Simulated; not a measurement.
**C₃H₄O: geometry and frequencies at several levels**

Aim: geometry and frequencies at several levels, for C₃H₄O, with the cost of each level.

Computed with an electronic-structure code (the levels named in each step, unless a step's input says otherwise).

**What was measured.**

From NIST CCCBDB Release 22 (SRD 101), experimental dipoles, for the gas of C3H4O: dipole moment 1.81 D.

How close the calculation comes is told below.

**1. The structure to begin with**

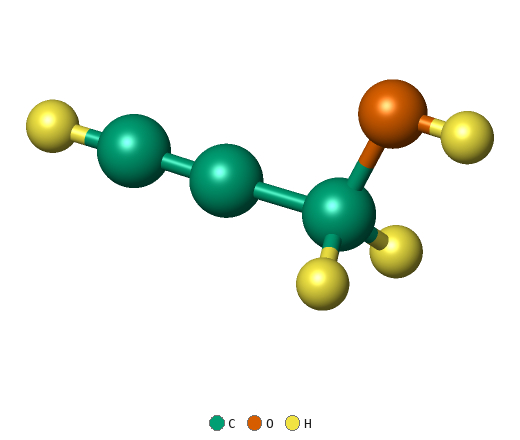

Start, viewed from a chosen angle; carbon teal, oxygen orange, hydrogen yellow.

As a file:

```xyz
8

C     1.7837   -0.4163    0.5539
C     0.7294   -0.2919    0.0029
C    -0.5611   -0.1285   -0.6441
O    -1.4059    0.6626    0.1712
H     2.7135   -0.5336    1.0253
H    -0.4045    0.3490   -1.6241
H    -0.9992   -1.1285   -0.8070
H    -2.2555    0.7639   -0.2692
```

**2. A rough first relaxation, PBE-D4/def2-SVP**

This run stands in another session on the same molecule. It ended at:

```xyz
8

C     1.8094   -0.4243    0.5584
C     0.7212   -0.2797    0.0224
C    -0.5802   -0.1116   -0.6250
O    -1.4369    0.6804    0.1808
H     2.7746   -0.5554    1.0274
H    -0.4056    0.3440   -1.6343
H    -1.0023   -1.1319   -0.8180
H    -2.2797    0.7552   -0.3029
```

**3. Relaxation, HF/STO-3G**

The input, input.yaml:

```yaml
crystal:
  periodic: [false, false, false]
  atoms:
    - { symbol: C, position_ang: [1.80936487, -0.42433984, 0.55836218] }
    - { symbol: C, position_ang: [0.72119477, -0.27972616, 0.02240781] }
    - { symbol: C, position_ang: [-0.58024239, -0.11156643, -0.6250332] }
    - { symbol: O, position_ang: [-1.43687224, 0.68036842, 0.18076087] }
    - { symbol: H, position_ang: [2.77459889, -0.55544865, 1.02743748] }
    - { symbol: H, position_ang: [-0.40558883, 0.34398793, -1.63425145] }
    - { symbol: H, position_ang: [-1.00226683, -1.13190321, -0.81802631] }
    - { symbol: H, position_ang: [-2.27973822, 0.75523795, -0.30288739] }
basis:
  gaussian: { orbitals: STO-3G }
hamiltonian:
  xc: hf
relax:
  f_tol: 0.002
  max_steps: 150
```

The run is started by

```console
> dft run input.yaml --threads 2 --pin off --max-ram 5120MiB --backend cpu --events-out ev --progress --plain --runs-dir out
```

What it wrote, cut to the lines that bear on the results:

```text
Warning: RAYON_NUM_THREADS=2 ignored (pool sized by the plan → 2); use --threads N
[...]
Functional definition: HF
[...]
361 factors; integrals over basis functions are off by at most 1.5e-5 eV
[...]
mean field -5122.84652002 eV, -188.2611372206 hartree, gradient 5.2e-5 eV, S^2 0.000000; 0 other end points of the search recorded, 0 dependent functions left out
[...]
reference -5122.84652002 eV, -188.2611372206 hartree; 15, 15 occupied and 9, 9 virtual orbitals, 361 factors
relax step   1: F+E_penalty+E_count = -5122.84652002 eV  Δ(F+E_penalty+E_count) = +0.000e0 eV  max|allowed force component| = 7.467e0 eV/Å  Δτ_max = 0.0000 Å  (31 SCF iters, accepted)
[...]
relax step   3: F+E_penalty+E_count = -5123.11260475 eV  Δ(F+E_penalty+E_count) = -3.714e-2 eV  max|allowed force component| = 2.012e-1 eV/Å  Δτ_max = 0.0142 Å  (29 SCF iters, accepted)
[...]
relax step   5: F+E_penalty+E_count = -5123.11328109 eV  Δ(F+E_penalty+E_count) = -4.884e-5 eV  max|allowed force component| = 5.921e-3 eV/Å  Δτ_max = 0.0012 Å  (29 SCF iters, accepted)
[...]
relax step   7: F+E_penalty+E_count = -5123.11328850 eV  Δ(F+E_penalty+E_count) = -2.447e-6 eV  max|allowed force component| = 2.847e-3 eV/Å  Δτ_max = 0.0009 Å  (30 SCF iters, accepted)
[...]
relax step   8: F+E_penalty+E_count = -5123.11328814 eV  Δ(F+E_penalty+E_count) = +3.590e-7 eV  max|allowed force component| = 6.714e-3 eV/Å  Δτ_max = 0.0002 Å  (29 SCF iters, rejected (line search))
[...]
relax step   9: F+E_penalty+E_count = -5123.11328872 eV  Δ(F+E_penalty+E_count) = -2.177e-7 eV  max|allowed force component| = 6.621e-4 eV/Å  Δτ_max = 0.0001 Å  (29 SCF iters, accepted)
361 factors; integrals over basis functions are off by at most 1.4e-5 eV
mean field -5123.11328872 eV, -188.2709407895 hartree, gradient 1.4e-5 eV, S^2 0.000000; 1 other end points of the search recorded, 0 dependent functions left out
[...]
reference -5123.11328872 eV, -188.2709407895 hartree; 15, 15 occupied and 9, 9 virtual orbitals, 361 factors
Total energy: -5123.11328872 eV, -188.2709407895 hartree
Atom 0 at     1.793271    -0.422915     0.548882 Å, force     0.000264    -0.000135    -0.000662 eV/Å
Atom 1 at     0.753216    -0.289132     0.029548 Å, force     0.000104     0.000084     0.000661 eV/Å
Atom 2 at    -0.571293    -0.121756    -0.637116 Å, force    -0.000080    -0.000118    -0.000294 eV/Å
Atom 3 at    -1.421732     0.685014     0.199273 Å, force     0.000080    -0.000187    -0.000304 eV/Å
Atom 4 at     2.739616    -0.545046     1.020578 Å, force    -0.000222     0.000077     0.000216 eV/Å
Atom 5 at    -0.417980     0.345304    -1.620649 Å, force    -0.000016     0.000129     0.000141 eV/Å
Atom 6 at    -1.008993    -1.114961    -0.813035 Å, force    -0.000067     0.000070     0.000145 eV/Å
Atom 7 at    -2.265654     0.740102    -0.318711 Å, force    -0.000063     0.000079     0.000098 eV/Å
Dipole moment:    -0.139597    -0.112656    -0.305863 e Å
```

Wall time 2.3 s (2 threads of Arm Neoverse V1, shared host); peak memory 0.087 GiB.

Relaxation path:

```csv
step,energy from step 1 (eV),largest force component (eV/Å)
1,0.0000,7.4674
2,-0.2289,3.1411
3,-0.2661,0.2012
4,-0.2667,0.0490
5,-0.2668,0.0059
6,-0.2668,0.0045
7,-0.2668,0.0028
8,-0.2668,0.0067
9,-0.2668,0.0007
```

Step 1 is the start. Step 8 was tried and not accepted.

Before: Bond lengths: C1–C2 1.222 Å, C2–C3 1.463 Å, C3–O4 1.418 Å, C1–H5 1.081 Å, C3–H6 1.121 Å, C3–H7 1.121 Å, O4–H8 0.975 Å. Angles: C1–C2–C3 179.7°, C2–C1–H5 179.7°, C2–C3–O4 110.5°, C2–C3–H6 107.8°, C2–C3–H7 107.8°, O4–C3–H6 112.3°, O4–C3–H7 112.3°, H6–C3–H7 105.9°, C3–O4–H8 106.5°.

After: Bond lengths: C1–C2 1.170 Å, C2–C3 1.492 Å, C3–O4 1.440 Å, C1–H5 1.064 Å, C3–H6 1.100 Å, C3–H7 1.100 Å, O4–H8 0.992 Å. Angles: C1–C2–C3 179.8°, C2–C1–H5 180.0°, C2–C3–O4 109.1°, C2–C3–H6 108.9°, C2–C3–H7 108.9°, O4–C3–H6 111.3°, O4–C3–H7 111.3°, H6–C3–H7 107.2°, C3–O4–H8 103.3°.

**4. Frequencies, HF/STO-3G**

The input, input.yaml:

```yaml
crystal:
  periodic: [false, false, false]
  atoms:
    - { symbol: C, position_ang: [1.79327086, -0.42291475, 0.54888199] }
    - { symbol: C, position_ang: [0.75321577, -0.28913153, 0.02954803] }
    - { symbol: C, position_ang: [-0.57129346, -0.12175562, -0.63711622] }
    - { symbol: O, position_ang: [-1.42173202, 0.68501372, 0.19927309] }
    - { symbol: H, position_ang: [2.73961594, -0.54504636, 1.02057762] }
    - { symbol: H, position_ang: [-0.41798036, 0.34530381, -1.62064894] }
    - { symbol: H, position_ang: [-1.0089931, -1.11496128, -0.81303493] }
    - { symbol: H, position_ang: [-2.2656536, 0.74010203, -0.31871066] }
basis:
  gaussian: { orbitals: STO-3G }
hamiltonian:
  xc: hf
phonons: {}
```

The run is started by

```console
> dft run input.yaml --threads 2 --pin off --max-ram 5120MiB --backend cpu --events-out ev --progress --plain --runs-dir out
```

What it wrote, cut to the lines that bear on the results:

```text
Warning: RAYON_NUM_THREADS=2 ignored (pool sized by the plan → 2); use --threads N
[...]
[... 1 set-up line as earlier in the session ...]
[...]
360 factors; integrals over basis functions are off by at most 1.6e-5 eV
[...]
mean field -5123.11328524 eV, -188.2709406616 hartree, gradient 5.5e-5 eV, S^2 0.000000; 0 other end points of the search recorded, 0 dependent functions left out
[...]
reference -5123.11328524 eV, -188.2709406616 hartree; 15, 15 occupied and 9, 9 virtual orbitals, 360 factors
[...]
360 factors; integrals over basis functions are off by at most 1.6e-5 eV
[...]
mean field -5123.11275487 eV, -188.2709211711 hartree, gradient 2.3e-6 eV, S^2 0.000000; 0 other end points of the search recorded, 0 dependent functions left out
[...]
reference -5123.11275487 eV, -188.2709211711 hartree; 15, 15 occupied and 9, 9 virtual orbitals, 360 factors
[...]
360 factors; integrals over basis functions are off by at most 1.6e-5 eV
[...]
Total energy: -5123.11328524 eV, -188.2709406616 hartree
Atom 0 at     1.793271    -0.422915     0.548882 Å, force     0.000264    -0.000133    -0.000659 eV/Å
Atom 1 at     0.753216    -0.289132     0.029548 Å, force     0.000095     0.000089     0.000663 eV/Å
Atom 2 at    -0.571293    -0.121756    -0.637116 Å, force    -0.000082    -0.000114    -0.000290 eV/Å
Atom 3 at    -1.421732     0.685014     0.199273 Å, force     0.000092    -0.000199    -0.000317 eV/Å
Atom 4 at     2.739616    -0.545046     1.020578 Å, force    -0.000222     0.000077     0.000217 eV/Å
Atom 5 at    -0.417980     0.345304    -1.620649 Å, force    -0.000018     0.000129     0.000139 eV/Å
Atom 6 at    -1.008993    -1.114961    -0.813035 Å, force    -0.000069     0.000070     0.000144 eV/Å
Atom 7 at    -2.265654     0.740102    -0.318711 Å, force    -0.000061     0.000082     0.000104 eV/Å
Dipole moment:    -0.139597    -0.112657    -0.305864 e Å
Vibrations: 250.84 314.48 426.33 629.61 939.56 958.80 1033.80 1173.72 1313.75 1435.64 1523.62 1760.20 1810.46 2691.90 3530.77 3634.76 3947.98 4226.45 cm⁻¹, zero-point energy 1.959116 eV
```

It took 7.8 s on 2 threads of Arm Neoverse V1, shared host; peak memory 0.07 GiB.

Harmonic frequencies (cm⁻¹; negative: imaginary): 251, 314, 426, 630, 940, 959, 1034, 1174, 1314, 1436, 1524, 1760, 1810, 2692, 3531, 3635, 3948, 4226.

**5. Relaxation, HF/6-31G***

The input, input.yaml:

```yaml
crystal:
  periodic: [false, false, false]
  atoms:
    - { symbol: C, position_ang: [1.80936487, -0.42433984, 0.55836218] }
    - { symbol: C, position_ang: [0.72119477, -0.27972616, 0.02240781] }
    - { symbol: C, position_ang: [-0.58024239, -0.11156643, -0.6250332] }
    - { symbol: O, position_ang: [-1.43687224, 0.68036842, 0.18076087] }
    - { symbol: H, position_ang: [2.77459889, -0.55544865, 1.02743748] }
    - { symbol: H, position_ang: [-0.40558883, 0.34398793, -1.63425145] }
    - { symbol: H, position_ang: [-1.00226683, -1.13190321, -0.81802631] }
    - { symbol: H, position_ang: [-2.27973822, 0.75523795, -0.30288739] }
basis:
  gaussian: { orbitals: "6-31G*" }
hamiltonian:
  xc: hf
relax:
  f_tol: 0.002
  max_steps: 150
```

The run is started by

```console
> dft run input.yaml --threads 2 --pin off --max-ram 5120MiB --backend cpu --events-out ev --progress --plain --runs-dir out
```

What it wrote, cut to the lines that bear on the results:

```text
Warning: RAYON_NUM_THREADS=2 ignored (pool sized by the plan → 2); use --threads N
[...]
[... 1 set-up line as earlier in the session ...]
[...]
763 factors; integrals over basis functions are off by at most 3.7e-4 eV
[...]
mean field -5189.13335689 eV, -190.6971335447 hartree, gradient 1.8e-5 eV, S^2 0.000000; 0 other end points of the search recorded, 0 dependent functions left out
[...]
reference -5189.13335689 eV, -190.6971335447 hartree; 15, 15 occupied and 53, 53 virtual orbitals, 763 factors
relax step   1: F+E_penalty+E_count = -5189.13335689 eV  Δ(F+E_penalty+E_count) = +0.000e0 eV  max|allowed force component| = 3.717e0 eV/Å  Δτ_max = 0.0000 Å  (29 SCF iters, accepted)
[...]
relax step   7: F+E_penalty+E_count = -5189.30095087 eV  Δ(F+E_penalty+E_count) = -2.765e-5 eV  max|allowed force component| = 3.903e-3 eV/Å  Δτ_max = 0.0013 Å  (20 SCF iters, accepted)
[...]
reference -5189.30095210 eV, -190.7032925553 hartree; 15, 15 occupied and 53, 53 virtual orbitals, 763 factors
Total energy: -5189.30095210 eV, -190.7032925553 hartree
Atom 0 at     1.785805    -0.420423     0.547878 Å, force    -0.001177     0.000144    -0.000644 eV/Å
Atom 1 at     0.728476    -0.278790     0.030150 Å, force     0.000879    -0.000136     0.000422 eV/Å
Atom 2 at    -0.570710    -0.123315    -0.639501 Å, force     0.000517    -0.000449    -0.000368 eV/Å
Atom 3 at    -1.415227     0.658895     0.156767 Å, force    -0.001202     0.000481    -0.000009 eV/Å
Atom 4 at     2.726102    -0.542898     1.014594 Å, force     0.000542    -0.000126     0.000150 eV/Å
Atom 5 at    -0.409157     0.337814    -1.610288 Å, force     0.000091    -0.000052     0.000154 eV/Å
Atom 6 at    -0.994868    -1.109328    -0.809899 Å, force     0.000088     0.000104     0.000046 eV/Å
Atom 7 at    -2.249973     0.754655    -0.280931 Å, force     0.000263     0.000035     0.000249 eV/Å
Dipole moment:    -0.161883    -0.137946    -0.367862 e Å
```

Run time: 4.7 s. Hardware: 2 threads of Arm Neoverse V1, shared host; peak memory 0.11 GiB.

The steps of the relaxation:

| step | E - E(step 1) (eV) | largest force component (eV/Å) |
| --- | --- | --- |
| 1 | 0.0000 | 3.7174 |
| 2 | -0.1594 | 0.8040 |
| 3 | -0.1669 | 0.0882 |
| 4 | -0.1649 | 0.3601 |
| 5 | -0.1674 | 0.0345 |
| 6 | -0.1676 | 0.0149 |
| 7 | -0.1676 | 0.0039 |
| 8 | -0.1676 | 0.0012 |

Step 1 is the start. Step 4 was tried and not accepted.

Before: Bond lengths: C1–C2 1.222 Å, C2–C3 1.463 Å, C3–O4 1.418 Å, C1–H5 1.081 Å, C3–H6 1.121 Å, C3–H7 1.121 Å, O4–H8 0.975 Å. Angles: C1–C2–C3 179.7°, C2–C1–H5 179.7°, C2–C3–O4 110.5°, C2–C3–H6 107.8°, C2–C3–H7 107.8°, O4–C3–H6 112.3°, O4–C3–H7 112.3°, H6–C3–H7 105.9°, C3–O4–H8 106.5°.

After: Bond lengths: C1–C2 1.186 Å, C2–C3 1.470 Å, C3–O4 1.400 Å, C1–H5 1.057 Å, C3–H6 1.087 Å, C3–H7 1.087 Å, O4–H8 0.947 Å. Angles: C1–C2–C3 178.6°, C2–C1–H5 179.6°, C2–C3–O4 109.5°, C2–C3–H6 108.7°, C2–C3–H7 108.7°, O4–C3–H6 111.1°, O4–C3–H7 111.1°, H6–C3–H7 107.6°, C3–O4–H8 109.0°.

**6. Frequencies, HF/6-31G***

The input, input.yaml:

```yaml
crystal:
  periodic: [false, false, false]
  atoms:
    - { symbol: C, position_ang: [1.78580544, -0.42042298, 0.54787768] }
    - { symbol: C, position_ang: [0.72847635, -0.27878987, 0.03014954] }
    - { symbol: C, position_ang: [-0.5707095, -0.12331526, -0.63950088] }
    - { symbol: O, position_ang: [-1.41522693, 0.65889479, 0.15676699] }
    - { symbol: H, position_ang: [2.72610165, -0.54289786, 1.01459404] }
    - { symbol: H, position_ang: [-0.40915667, 0.33781419, -1.61028754] }
    - { symbol: H, position_ang: [-0.99486752, -1.10932797, -0.80989873] }
    - { symbol: H, position_ang: [-2.24997281, 0.75465498, -0.2809311] }
basis:
  gaussian: { orbitals: "6-31G*" }
hamiltonian:
  xc: hf
phonons: {}
```

The run is started by

```console
> dft run input.yaml --threads 2 --pin off --max-ram 5120MiB --backend cpu --events-out ev --progress --plain --runs-dir out
```

What it wrote, cut to the lines that bear on the results:

```text
Warning: RAYON_NUM_THREADS=2 ignored (pool sized by the plan → 2); use --threads N
[...]
[... 1 set-up line as earlier in the session ...]
[...]
760 factors; integrals over basis functions are off by at most 3.3e-4 eV
[...]
mean field -5189.30095120 eV, -190.7032925220 hartree, gradient 2.7e-5 eV, S^2 0.000000; 0 other end points of the search recorded, 0 dependent functions left out
[...]
reference -5189.30095120 eV, -190.7032925220 hartree; 15, 15 occupied and 53, 53 virtual orbitals, 760 factors
[...]
760 factors; integrals over basis functions are off by at most 3.3e-4 eV
[...]
mean field -5189.30051686 eV, -190.7032765604 hartree, gradient 1.1e-6 eV, S^2 0.000000; 0 other end points of the search recorded, 0 dependent functions left out
[...]
reference -5189.30051686 eV, -190.7032765604 hartree; 15, 15 occupied and 53, 53 virtual orbitals, 760 factors
[...]
760 factors; integrals over basis functions are off by at most 3.3e-4 eV
[...]
Total energy: -5189.30095120 eV, -190.7032925220 hartree
Atom 0 at     1.785805    -0.420423     0.547878 Å, force    -0.001175     0.000142    -0.000645 eV/Å
Atom 1 at     0.728476    -0.278790     0.030150 Å, force     0.000874    -0.000135     0.000420 eV/Å
Atom 2 at    -0.570709    -0.123315    -0.639501 Å, force     0.000520    -0.000449    -0.000364 eV/Å
Atom 3 at    -1.415227     0.658895     0.156767 Å, force    -0.001206     0.000480    -0.000014 eV/Å
Atom 4 at     2.726102    -0.542898     1.014594 Å, force     0.000541    -0.000125     0.000151 eV/Å
Atom 5 at    -0.409157     0.337814    -1.610288 Å, force     0.000092    -0.000053     0.000155 eV/Å
Atom 6 at    -0.994868    -1.109328    -0.809899 Å, force     0.000089     0.000105     0.000046 eV/Å
Atom 7 at    -2.249973     0.754655    -0.280931 Å, force     0.000265     0.000035     0.000251 eV/Å
Dipole moment:    -0.161883    -0.137946    -0.367862 e Å
Vibrations: 248.26 261.27 389.11 610.51 795.59 837.52 968.52 1140.20 1203.30 1367.36 1388.79 1606.79 1667.15 2425.55 3195.49 3225.32 3665.43 4106.79 cm⁻¹, zero-point energy 1.804154 eV
```

Run time: 20 s. Hardware: 2 threads of Arm Neoverse V1, shared host; peak memory 0.11 GiB.

Harmonic frequencies (cm⁻¹; negative: imaginary): 248, 261, 389, 611, 796, 838, 969, 1140, 1203, 1367, 1389, 1607, 1667, 2426, 3195, 3225, 3665, 4107.

**7. Relaxation, LDA/def2-SVP**

The input, input.yaml:

```yaml
crystal:
  periodic: [false, false, false]
  atoms:
    - { symbol: C, position_ang: [1.80936487, -0.42433984, 0.55836218] }
    - { symbol: C, position_ang: [0.72119477, -0.27972616, 0.02240781] }
    - { symbol: C, position_ang: [-0.58024239, -0.11156643, -0.6250332] }
    - { symbol: O, position_ang: [-1.43687224, 0.68036842, 0.18076087] }
    - { symbol: H, position_ang: [2.77459889, -0.55544865, 1.02743748] }
    - { symbol: H, position_ang: [-0.40558883, 0.34398793, -1.63425145] }
    - { symbol: H, position_ang: [-1.00226683, -1.13190321, -0.81802631] }
    - { symbol: H, position_ang: [-2.27973822, 0.75523795, -0.30288739] }
basis:
  gaussian: { orbitals: def2-SVP }
hamiltonian:
  xc: lda
relax:
  f_tol: 0.002
  max_steps: 150
```

The run is started by

```console
> dft run input.yaml --threads 2 --pin off --max-ram 5120MiB --backend cpu --events-out ev --progress --plain --runs-dir out
```

What it wrote, cut to the lines that bear on the results:

```text
Warning: RAYON_NUM_THREADS=2 ignored (pool sized by the plan → 2); use --threads N
[...]
Functional definition: SPW92
[...]
849 factors; their error is unknown
[...]
mean field -5172.28729152 eV, -190.0780520611 hartree, gradient 7.1e-5 eV, S^2 0.000000; 0 other end points of the search recorded, 0 dependent functions left out
[...]
reference -5172.28731608 eV, -190.0780529637 hartree; 15, 15 occupied and 61, 61 virtual orbitals, 849 factors
relax step   1: F+E_penalty+E_count = -5172.28729152 eV  Δ(F+E_penalty+E_count) = +0.000e0 eV  max|allowed force component| = 6.774e-1 eV/Å  Δτ_max = 0.0000 Å  (25 SCF iters, accepted)
[...]
relax step   3: F+E_penalty+E_count = -5172.30099836 eV  Δ(F+E_penalty+E_count) = -2.794e-3 eV  max|allowed force component| = 7.590e-2 eV/Å  Δτ_max = 0.0060 Å  (29 SCF iters, accepted)
[...]
reference -5172.30136817 eV, -190.0785693685 hartree; 15, 15 occupied and 61, 61 virtual orbitals, 849 factors
Total energy: -5172.30136817 eV, -190.0785693685 hartree
Atom 0 at     1.798350    -0.424845     0.549060 Å, force    -0.000241     0.000023    -0.000133 eV/Å
Atom 1 at     0.708563    -0.272572     0.026846 Å, force    -0.000712     0.000209    -0.000143 eV/Å
Atom 2 at    -0.579698    -0.105610    -0.614036 Å, force     0.000731    -0.000081     0.000395 eV/Å
Atom 3 at    -1.430092     0.673059     0.171564 Å, force    -0.000029    -0.000141    -0.000205 eV/Å
Atom 4 at     2.766849    -0.557239     1.018459 Å, force     0.000103    -0.000026     0.000018 eV/Å
Atom 5 at    -0.394079     0.342469    -1.628720 Å, force     0.000060    -0.000020    -0.000105 eV/Å
Atom 6 at    -0.991324    -1.133207    -0.812597 Å, force    -0.000019    -0.000018    -0.000025 eV/Å
Atom 7 at    -2.278121     0.754554    -0.301805 Å, force     0.000107     0.000056     0.000199 eV/Å
Dipole moment:    -0.201454    -0.098505    -0.325580 e Å
```

It took 6.6 s on 2 threads of Arm Neoverse V1, shared host; peak memory 0.13 GiB.

Step by step:

```csv
step,energy from step 1 (eV),largest force component (eV/Å)
1,0.0000,0.6774
2,-0.0109,0.3549
3,-0.0137,0.0759
4,-0.0139,0.0392
5,-0.0140,0.0164
6,-0.0140,0.0100
7,-0.0140,0.0028
8,-0.0141,0.0030
9,-0.0141,0.0007
```

Step 1 is the start.

Before: Bond lengths: C1–C2 1.222 Å, C2–C3 1.463 Å, C3–O4 1.418 Å, C1–H5 1.081 Å, C3–H6 1.121 Å, C3–H7 1.121 Å, O4–H8 0.975 Å. Angles: C1–C2–C3 179.7°, C2–C1–H5 179.7°, C2–C3–O4 110.5°, C2–C3–H6 107.8°, C2–C3–H7 107.8°, O4–C3–H6 112.3°, O4–C3–H7 112.3°, H6–C3–H7 105.9°, C3–O4–H8 106.5°.

After: Bond lengths: C1–C2 1.218 Å, C2–C3 1.449 Å, C3–O4 1.395 Å, C1–H5 1.084 Å, C3–H6 1.125 Å, C3–H7 1.125 Å, O4–H8 0.975 Å. Angles: C1–C2–C3 179.0°, C2–C1–H5 179.7°, C2–C3–O4 110.9°, C2–C3–H6 107.4°, C2–C3–H7 107.4°, O4–C3–H6 112.7°, O4–C3–H7 112.7°, H6–C3–H7 105.4°, C3–O4–H8 107.7°.

[end of part 1 of 2]
